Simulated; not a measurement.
# MoSeS (2H monolayer (Janus)): spin-orbit coupling beyond the local functionals

Aim: the spin-orbit change of the gap of MoSeS (2H monolayer (Janus)).

Main program and level: unnamed code; density functionals with and without spin-orbit coupling, plane waves, PAW.

**What was measured.**

- Gap 1.755 eV: optical gap, A-exciton transition energy from PL; photoluminescence; 77 K; monolayer (exfoliated MoSe2 monolayer thermally sulfurized at 800 C) on SiO2/Si (“Lifetime of Excitons in Janus Monolayer MoSSe Prepared from Exfoliated MoSe2”, 2021, arxiv:2112.11211).

This is a report of a sequence of runs, with most program output left out.

**1. The structure**

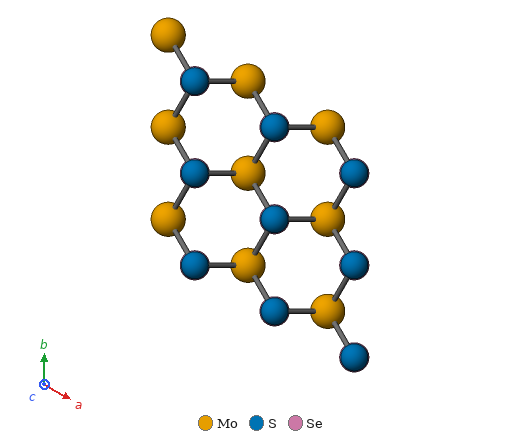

Start, viewed from above; molybdenum orange, sulfur blue, selenium pink. 3×3×1 cells are drawn.

The cell holds 3 atoms: 1 Mo, 1 S and 1 Se. Its edges and angles: a = 3.252 Å, b = 3.252 Å, c = 30.775 Å, α = 90.0°, β = 90.0°, γ = 120.0°. Vacuum lies along c.

Structure file:

```cif
data_structure
_symmetry_space_group_name_H-M 'P 1'
_symmetry_Int_Tables_number 1
_cell_length_a 3.2516
_cell_length_b 3.2516
_cell_length_c 30.7751
_cell_angle_alpha 90.000
_cell_angle_beta 90.000
_cell_angle_gamma 120.000
_cell_volume 281.78
loop_
_atom_site_label
_atom_site_type_symbol
_atom_site_fract_x
_atom_site_fract_y
_atom_site_fract_z
_atom_site_occupancy
Mo1 Mo 0.33333 0.66667 0.29435 1
S2 S 0.66667 0.33333 0.34398 1
Se3 Se 0.66667 0.33333 0.23900 1
```

The structure was relaxed with PBE. The runs that relaxed it are not among those shown. The default PAW set here is soft_2. Its files were made with PBE. The Coulomb interaction is cut off across the vacuum.

**2. HSE06, 6×6×1 mesh**

This step: DFT, HSE06, plane waves, PAW.

input.yaml

```yaml
crystal:
  lattice:
    - [3.2515680678, 0.0, 0.0]
    - [-1.6257840339, 2.8159405489, 0.0]
    - [0.0, 0.0, 30.7751202832]
  atoms:
    - { symbol: Mo, position: [0.3333333333, 0.6666666667, 0.2943488617] }
    - { symbol: S, position: [0.6666666667, 0.3333333333, 0.3439808437] }
    - { symbol: Se, position: [0.6666666667, 0.3333333333, 0.2390023652] }
  periodic: [true, true, false]
kpoints:
  mp_grid: { grid: [6, 6, 1] }
  band_path:
    path: [[0.0, 0.0, 0.0], [0.5, 0.0, 0.0], [0.3333333333, 0.3333333333, 0.0]]
    npoints: 1
hamiltonian:
  xc: hse06
scf:
  occupations: { method: fixed }
  n_extra_bands: 5
output:
  eigenvalues: true
```

On the command line:

```sh
$ dft run input.yaml --threads 3 --pin off --max-ram 92160MiB --backend cuda --events-out ev --progress --plain --runs-dir out --devices 1 --max-vram 13GiB
```

The job ended after 22 s (1 × NVIDIA H100 80GB HBM3 (shared by 6 runs) with 3 threads of AMD EPYC 7R13 (Zen 3), shared host; peak memory 1.5 GiB; 18 s of CPU time).

This step gave:

* gap: 2.014 eV
* valence top at: K
* conduction bottom at: K
* least direct gap: 2.014 eV
* exact-exchange fraction: 0.25

The gap is direct, at (0.333, 0.333, 0.000).

**3. HSE06+SOC, 6×6×1 mesh**

Spin-orbit coupling can split or shift the edges; a non-collinear run measures by how much.

This step: DFT, HSE06 with spin-orbit coupling, plane waves, PAW.

input.yaml, as its differences from that of step 2:

```diff
@@ -19,3 +19,6 @@
   occupations: { method: fixed }
-  n_extra_bands: 5
+  n_extra_bands: 10
+magnetization:
+  noncollinear: true
+  spin_orbit: true
 output:
```

The job ended after 40 s (1 × NVIDIA H100 80GB HBM3 (shared by 6 runs) with 3 threads; peak memory 1.9 GiB; 51 s of CPU time).

This step gave:

| Property | Result |
| --- | --- |
| gap | 1.880 eV |
| valence top at | K |
| conduction bottom at | K |
| least direct gap | 1.880 eV |
| exact-exchange fraction | 0.25 |

The gap stands −0.13 eV against HSE06.

**4. Together**

Times are wall times on 1 × NVIDIA H100 80GB HBM3 (shared by 6 runs) with 3 threads of AMD EPYC 7R13 (Zen 3), shared host, good to a factor of about two.

| level | gap (eV) | with coupling (eV) | change (eV) | time | with coupling |
| --- | --- | --- | --- | --- | --- |
| HSE06 | 2.01 | 1.88 | −0.13 | 22 s | 40 s |

**5. Results**

```json
{
 "HSE06": "2.01 eV",
 "HSE06+SOC": "1.88 eV"
}
```

What this shows: Spin-orbit coupling changes the gap by −0.13 eV and the least direct gap by −0.13 eV. Against experiment, by HSE06+SOC: the direct gap of 1.88 eV lies +0.13 eV from the measured 1.755 eV (exciton, 77 K, on SiO2/Si, 2021). An exciton line or allowed optical edge lies below the quasiparticle gap by the binding energy; a forbidden edge can push the onset above it. The computed sheet is free-standing; a substrate or cover screens it further and lowers both gap and binding, while the exciton line moves little. The lattice is static and excitons are left out.

[Paths, hosts, dates, memory and timing lines, banners, echoed tables and standing remarks are left out of the program output.]

[Logs are printed without paths, hosts, clocks, repeated set-up lines and the standing remarks that a program may print on its own settings, such as how far it seeks lower states.]

[Runs of the session that timed out or met a known fault of the program may be left out.]

[Cells called generated may have been cut or substituted from an entry of the Crystallography Open Database or the Materials Project.]

[Hosts, paths, dates, database ids (printed as entryN), source tags and the programs' standing remarks are cut or masked in the printed files.]
